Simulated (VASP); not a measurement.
# A VASP study of Cu2O (Cuprite) (PBE): structure first, properties next, part 2 of 7

Aim: relax Cu2O (Cuprite) with PBE, compute its properties on that cell and hold them against experiment. The start is a cell from a database of measured crystal structures.

VASP 6.6.1, plane waves and PAW; the level of theory is named at each step.

So far. Step 2 (Relaxing cell and atoms (PBE)): It ends with forces that vanish by symmetry and a pressure of 0.02 GPa. The volume lies +2.8 % from that of the database's start. The relaxed cell has a = 4.308 Å (conventional setting).

**3. Second relaxation**

Level of this step: PBE; plane waves and PAW (Cu, O) (VASP).

A relaxation keeps the plane waves of the cell it began with, so it is repeated from the new cell, on a basis made for it.

Contents of INCAR:

```
SYSTEM = Cu2O
PREC = Accurate
ENCUT = 520
EDIFF = 1E-06
NELM = 100
ISMEAR = 0
SIGMA = 0.05
LREAL = .FALSE.
ALGO = Normal
GGA = PE
NBANDS = 34
LASPH = .TRUE.
LORBIT = 11
LWAVE = .FALSE.
LCHARG = .FALSE.
KPAR = 4
IBRION = 2
NSW = 60
ISIF = 3
EDIFFG = -0.01
```

Contents of POSCAR:

```
Cu2O
1.0
    4.3078385414      0.0000000000      0.0000000000
    0.0000000000      4.3078385414      0.0000000000
    0.0000000000      0.0000000000      4.3078385414
Cu O
4 2
Direct
    0.2500000000      0.2500000000      0.2500000000
    0.2500000000      0.7500000000      0.7500000000
    0.7500000000      0.7500000000      0.2500000000
    0.7500000000      0.2500000000      0.7500000000
    0.0000000000      0.0000000000      0.0000000000
    0.5000000000      0.5000000000      0.5000000000
```

Contents of KPOINTS:

```
Automatic mesh
0
Gamma
5 5 5
0 0 0
```

Potentials, in the order of the species: Cu and O (PBE family, release 64).

On the command line:

```sh
mpirun -np 4 vasp_std
```

The log of the run:

```text
[... set-up lines as in an earlier step ...]
 entering main loop
       N       E                     dE             d eps       ncg     rms          rms(c)
DAV:   1     0.519993164075E+03    0.51999E+03   -0.25539E+04   688   0.256E+03
DAV:   2     0.549251443228E+02   -0.46507E+03   -0.45077E+03   684   0.463E+02
DAV:   3    -0.279195623688E+02   -0.82845E+02   -0.79545E+02   952   0.219E+02
DAV:   4    -0.332818608314E+02   -0.53623E+01   -0.52905E+01  1032   0.619E+01
DAV:   5    -0.333368087798E+02   -0.54948E-01   -0.54882E-01   936   0.811E+00    0.183E+01
DAV:   6    -0.305536911002E+02    0.27831E+01   -0.61379E+01   896   0.144E+02    0.126E+01
DAV:   7    -0.272104019447E+02    0.33433E+01   -0.15036E+01   890   0.942E+01    0.325E+00
DAV:   8    -0.273175890585E+02   -0.10719E+00   -0.19191E+00   850   0.830E+00    0.160E+00
DAV:   9    -0.272946922624E+02    0.22897E-01   -0.11311E-01   928   0.446E+00    0.672E-01
DAV:  10    -0.272879512352E+02    0.67410E-02   -0.46022E-02   966   0.343E+00    0.294E-01
DAV:  11    -0.272868154425E+02    0.11358E-02   -0.87484E-03  1122   0.108E+00    0.882E-02
DAV:  12    -0.272866789286E+02    0.13651E-03   -0.11144E-03   944   0.335E-01    0.217E-02
DAV:  13    -0.272866911550E+02   -0.12226E-04   -0.14439E-04   930   0.159E-01    0.822E-03
DAV:  14    -0.272866902717E+02    0.88324E-06   -0.10309E-05   786   0.686E-02    0.264E-03
DAV:  15    -0.272866901918E+02    0.79925E-07   -0.13036E-06   432   0.200E-02
   1 F= -.27286690E+02 E0= -.27286690E+02  d E =-.272867E+02
 curvature:   0.00 expect dE= 0.000E+00 dE for cont linesearch  0.000E+00
 trial: gam= 0.00000 g(F)=  0.397E-56 g(S)=  0.964E-05 ort = 0.000E+00 (trialstep = 0.100E+01)
 search vector abs. value=  0.964E-05
 reached required accuracy - stopping structural energy minimisation
```

Run time: 4.8 s. Hardware: 4 MPI ranks of Intel Xeon 6975P-C (Granite Rapids), shared host; peak memory 0.71 GiB.

Parts of OUTCAR (step 3):

```text
  LATTYP: Found a simple cubic cell.
 ALAT       =     4.3078385414

 Found     10 irreducible k-points:

   ENCUT  =  520.0 eV  38.22 Ry    6.18 a.u.   8.01  8.01  8.01*2*pi/ulx,y,z

   NELECT =      56.0000    total number of electrons

 E-fermi :   4.6309

 k-point     1 :       0.0000    0.0000    0.0000
  band No.  band energies     occupation
    ...
     24       2.9074      2.00000
     25       2.9074      2.00000
     26       4.4049      2.00000
     27       4.4049      2.00000
     28       4.4049      2.00000
     29       4.8711      0.00000
     30       5.7691      0.00000
     31       5.7691      0.00000
     32      12.1532      0.00000
     33      12.1532      0.00000
    ...

 k-point     2 :       0.2000    0.0000    0.0000
  band No.  band energies     occupation
    ...
     24       2.8873      2.00000
     25       2.8873      2.00000
     26       3.4169      2.00000
     27       4.3130      2.00000
     28       4.3130      2.00000
     29       5.2140      0.00000
     30       6.3505      0.00000
     31       6.7811      0.00000
     32      11.6428      0.00000
     33      11.9801      0.00000
    ...

  Total       -0.0199920     -0.0199920     -0.0199920     -0.0000000     -0.0000000     -0.0000000
  in kB       -0.4006725     -0.4006725     -0.4006725     -0.0000000     -0.0000000     -0.0000000
  external PRESSURE =      -0.4006725 kB  Pullay stress =       0.0000000 kB

  energy-cutoff  :      520.00
  volume of cell :       79.94
      direct lattice vectors                 reciprocal lattice vectors
     4.307838541  0.000000000  0.000000000     0.232134977  0.000000000  0.000000000
     0.000000000  4.307838541  0.000000000     0.000000000  0.232134977  0.000000000
     0.000000000  0.000000000  4.307838541     0.000000000  0.000000000  0.232134977

 POSITION                                       TOTAL-FORCE (eV/Angst)
 -----------------------------------------------------------------------------------
      1.07696      1.07696      1.07696        -0.000000     -0.000000      0.000000
      1.07696      3.23088      3.23088        -0.000000      0.000000      0.000000
      3.23088      3.23088      1.07696         0.000000      0.000000     -0.000000
      3.23088      1.07696      3.23088         0.000000      0.000000      0.000000
      0.00000      0.00000      0.00000        -0.000000      0.000000     -0.000000
      2.15392      2.15392      2.15392        -0.000000      0.000000     -0.000000
 -----------------------------------------------------------------------------------
    total drift:                               -0.000000      0.000000      0.000000

  FREE ENERGIE OF THE ION-ELECTRON SYSTEM (eV)
  ---------------------------------------------------
  free  energy   TOTEN  =       -27.2866901918 eV

  energy  without entropy=      -27.2866901918  energy(sigma->0) =      -27.28669019

 total charge
# of ion       s       p       d       tot
------------------------------------------
    1        0.414   0.305   9.224   9.943
    2        0.414   0.305   9.224   9.943
    3        0.414   0.305   9.224   9.943
    4        0.414   0.305   9.224   9.943
    5        1.544   3.466   0.000   5.010
    6        1.544   3.466   0.000   5.010
--------------------------------------------------
tot          4.744   8.152  36.897  49.793

[... 6 parts as in an earlier step ...]

[... 6 further parts left out ...]
```

CONTCAR:

```
Cu2O
   1.00000000000000
     4.3078385413999998    0.0000000000000000    0.0000000000000000
     0.0000000000000000    4.3078385413999998    0.0000000000000000
     0.0000000000000000    0.0000000000000000    4.3078385413999998
  Cu              O
     4     2
Direct
     0.2500000000000000    0.2500000000000000    0.2500000000000000
     0.2500000000000000    0.7500000000000000    0.7500000000000000
     0.7500000000000000    0.7500000000000000    0.2500000000000000
     0.7500000000000000    0.2500000000000000    0.7500000000000000
     0.0000000000000000    0.0000000000000000    0.0000000000000000
     0.5000000000000000    0.5000000000000000    0.5000000000000000
```

Little changed from the start: no atom moved by 0.005 Å and no cell edge by 0.1 %.

This step gave:

| Property | Result |
| --- | --- |
| free energy (TOTEN) | -27.29 eV |
| pressure | -0.04007 GPa |
| SCF cycles over all ionic steps | 15 |
| gap on the k-mesh | 0.4662 eV |
| least direct gap on the k-mesh | 0.4662 eV |

It ends with forces that vanish by symmetry and a pressure of -0.04 GPa. The volume moved by under 0.01 %: the run met its threshold at the first step.

**4. Single point with fields (PBE)**

The relaxed cell gets a fresh self-consistent run, on a basis set for its own volume, to fix the density and to check the remaining stress.

Edit INCAR of step 3 so:

```diff
@@ -14,7 +14,5 @@
 LWAVE = .FALSE.
-LCHARG = .FALSE.
-KPAR = 4
-IBRION = 2
-NSW = 60
-ISIF = 3
-EDIFFG = -0.01
+LCHARG = .TRUE.
+ISIF = 2
+LELF = .TRUE.
+LVHAR = .TRUE.
```

POSCAR is that of step 3.

KPOINTS is that of step 3.

On the command line:

```sh
mpirun -np 4 vasp_std
```

The log of the run:

```text
[banner, memory and clock lines left out]
running    4 mpi-ranks, on    1 nodes
 distrk:  each k-point on    4 cores,    1 groups
 distr:  one band on    1 cores,    4 groups

 POSCAR found type information on POSCAR CuO
 POSCAR found :  2 types and       6 ions
 LDA part: xc-table for (Slater+PW92), standard interpolation
|                                                                             |
|           W    W    AA    RRRRR   N    N  II  N    N   GGGG   !!!           |
|           W    W   A  A   R    R  NN   N  II  NN   N  G    G  !!!           |
|           W    W  A    A  R    R  N N  N  II  N N  N  G       !!!           |
|           W WW W  AAAAAA  RRRRR   N  N N  II  N  N N  G  GGG   !            |
|           WW  WW  A    A  R   R   N   NN  II  N   NN  G    G                |
|           W    W  A    A  R    R  N    N  II  N    N   GGGG   !!!           |
|                                                                             |
|     The number of bands has been changed from the values supplied in        |
|     The orbitals not found in the WAVECAR file will be initialized with     |
|     random numbers, which is usually adequate. For correlated               |
|     calculations, however, you should redo the groundstate calculation.     |
|     I found NBANDS = 34. Now, NBANDS = 36.                                  |
|                                                                             |

 POSCAR, INCAR and KPOINTS ok, starting setup
 FFT: planning ... GRIDC
 FFT: planning ... GRID_SOFT
 FFT: planning ... GRID
 WAVECAR not read
 entering main loop
       N       E                     dE             d eps       ncg     rms          rms(c)
DAV:   1     0.537123860057E+03    0.53712E+03   -0.25269E+04   720   0.241E+03
DAV:   2     0.594380703278E+02   -0.47769E+03   -0.45706E+03   720   0.456E+02
DAV:   3    -0.276672047380E+02   -0.87105E+02   -0.83152E+02   944   0.215E+02
DAV:   4    -0.332723762058E+02   -0.56052E+01   -0.55177E+01  1080   0.603E+01
DAV:   5    -0.333367961449E+02   -0.64420E-01   -0.64380E-01   956   0.775E+00    0.183E+01
DAV:   6    -0.305625495399E+02    0.27742E+01   -0.54992E+01   952   0.136E+02    0.126E+01
DAV:   7    -0.272190540753E+02    0.33435E+01   -0.14021E+01   924   0.894E+01    0.319E+00
DAV:   8    -0.273168434322E+02   -0.97789E-01   -0.17667E+00   868   0.752E+00    0.159E+00
DAV:   9    -0.272952274095E+02    0.21616E-01   -0.10742E-01   960   0.424E+00    0.694E-01
DAV:  10    -0.272878367844E+02    0.73906E-02   -0.43398E-02  1004   0.327E+00    0.289E-01
DAV:  11    -0.272867703655E+02    0.10664E-02   -0.70436E-03  1112   0.952E-01    0.781E-02
DAV:  12    -0.272866807092E+02    0.89656E-04   -0.96240E-04   912   0.316E-01    0.211E-02
DAV:  13    -0.272866917143E+02   -0.11005E-04   -0.13057E-04   976   0.173E-01    0.979E-03
DAV:  14    -0.272866902678E+02    0.14465E-05   -0.12894E-05   800   0.734E-02    0.227E-03
DAV:  15    -0.272866902155E+02    0.52278E-07   -0.19431E-06   484   0.179E-02
   1 F= -.27286690E+02 E0= -.27286690E+02  d E =-.399611E-11
```

Wall time 5 s (4 MPI ranks); peak memory 0.49 GiB; 18 s of CPU time.

From OUTCAR (step 4):

```text
 Found     10 irreducible k-points:

   k-points           NKPTS =     10   k-points in BZ     NKDIM =     10   number of bands    NBANDS=     36

   NELECT =      56.0000    total number of electrons

 E-fermi :   4.6599

 k-point     2 :       0.2000    0.0000    0.0000
  band No.  band energies     occupation
    ...
     24       2.8873      2.00000
     25       2.8873      2.00000
     26       3.4168      2.00000
     27       4.3130      2.00000
     28       4.3130      2.00000
     29       5.2140      0.00000
     30       6.3505      0.00000
     31       6.7811      0.00000
     32      11.6427      0.00000
     33      11.9418      0.00000
    ...

  Total       -0.0187519     -0.0187519     -0.0187519      0.0000000      0.0000000      0.0000000
  in kB       -0.3758173     -0.3758173     -0.3758173      0.0000000      0.0000000      0.0000000
  external PRESSURE =      -0.3758173 kB  Pullay stress =       0.0000000 kB

 POSITION                                       TOTAL-FORCE (eV/Angst)
 -----------------------------------------------------------------------------------
      1.07696      1.07696      1.07696        -0.000000     -0.000000      0.000000
      1.07696      3.23088      3.23088        -0.000000     -0.000000     -0.000000
      3.23088      3.23088      1.07696        -0.000000      0.000000     -0.000000
      3.23088      1.07696      3.23088         0.000000      0.000000      0.000000
      0.00000      0.00000      0.00000         0.000000     -0.000000     -0.000000
      2.15392      2.15392      2.15392         0.000000     -0.000000     -0.000000
 -----------------------------------------------------------------------------------
    total drift:                               -0.000000      0.000000      0.000000

  FREE ENERGIE OF THE ION-ELECTRON SYSTEM (eV)
  ---------------------------------------------------
  free  energy   TOTEN  =       -27.2866902155 eV

  energy  without entropy=      -27.2866902155  energy(sigma->0) =      -27.28669022

[... 15 parts as in an earlier step ...]
```

This step gave:

| Property | Result |
| --- | --- |
| SCF cycles | 15 |
| bands | 36 |
| Fermi energy | 4.660 eV |
| pressure | -0.03758 GPa |

Valence electrons inside each PAW sphere by angular momentum. Sphere charges, by row:

| atom | s (e) | p (e) | d (e) | tot (e) |
| --- | --- | --- | --- | --- |
| Cu1 | 0.414 | 0.305 | 9.224 | 9.943 |
| Cu2 | 0.414 | 0.305 | 9.224 | 9.943 |
| Cu3 | 0.414 | 0.305 | 9.224 | 9.943 |
| Cu4 | 0.414 | 0.305 | 9.224 | 9.943 |
| O5 | 1.544 | 3.466 | 0 | 5.01 |
| O6 | 1.544 | 3.466 | 0 | 5.01 |

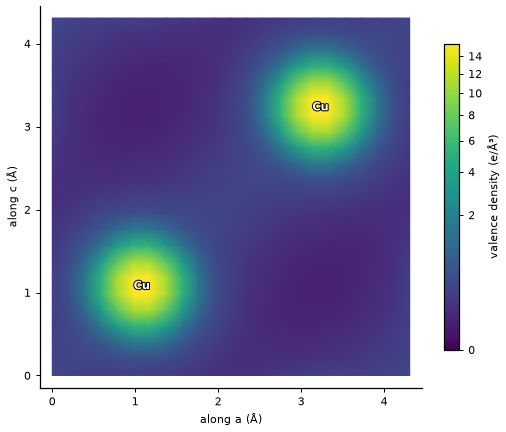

Valence density in the ac plane at fractional y = 0.250, with atoms of Cu within 0.2 Å of it. It is the smooth field of the valence electrons, not physical close to the nuclei. The colour scale is stretched toward low values.

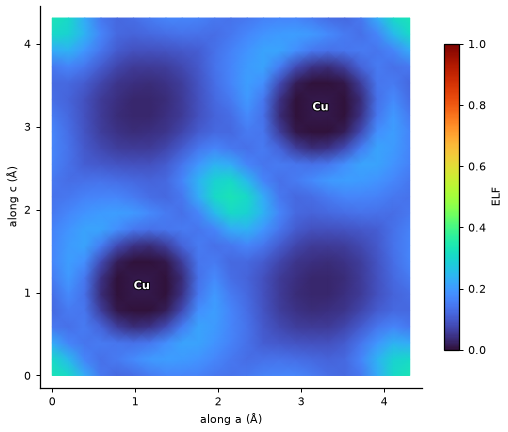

ELF in the ac plane at fractional y = 0.250, with atoms of Cu within 0.2 Å of it. It is the smooth field of the valence electrons, not physical close to the nuclei.

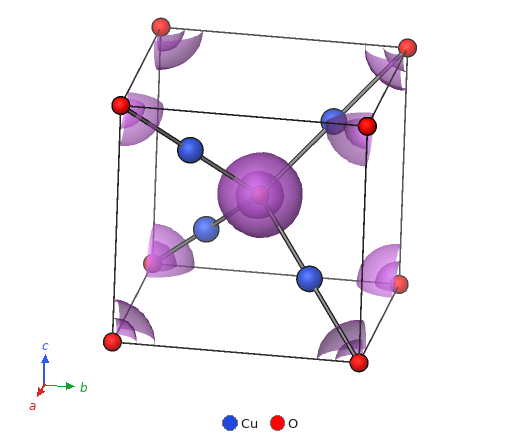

Surface of ELF = 0.76. Bonds to atoms that aren't drawn are left out.

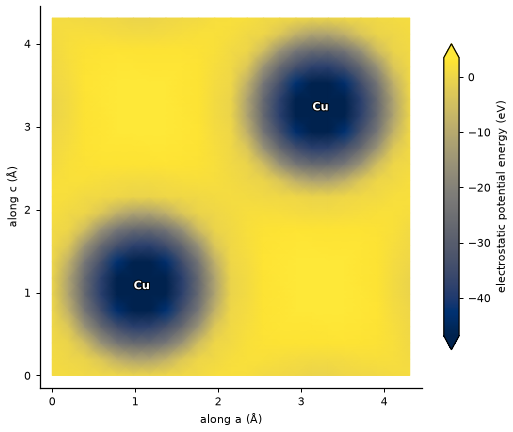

Electrostatic potential energy in the ac plane at fractional y = 0.250, with atoms of Cu within 0.2 Å of it. With pseudopotentials it is smooth inside the atoms' cores, unlike the true potential.

In this run the pressure is -0.04 GPa, small enough to go on.

(Continued in part 3 of 7.)

[Lines on the potential files, build, host, timing and source positions are cut from VASP's logs without a mark.]

[Logs are printed without paths, hosts, clocks, repeated set-up lines and the standing remarks that a program may print on its own settings, such as how far it seeks lower states.]

[Hosts, paths, dates, database ids (printed as entryN), source tags and the programs' standing remarks are cut or masked in the printed files.]

[A measured line is paired with the nearest computed mode of its activity, which favours agreement.]

[In band tables of VASP the shares of atoms and orbitals are scaled to a sum of 1 inside the atoms' spheres.]
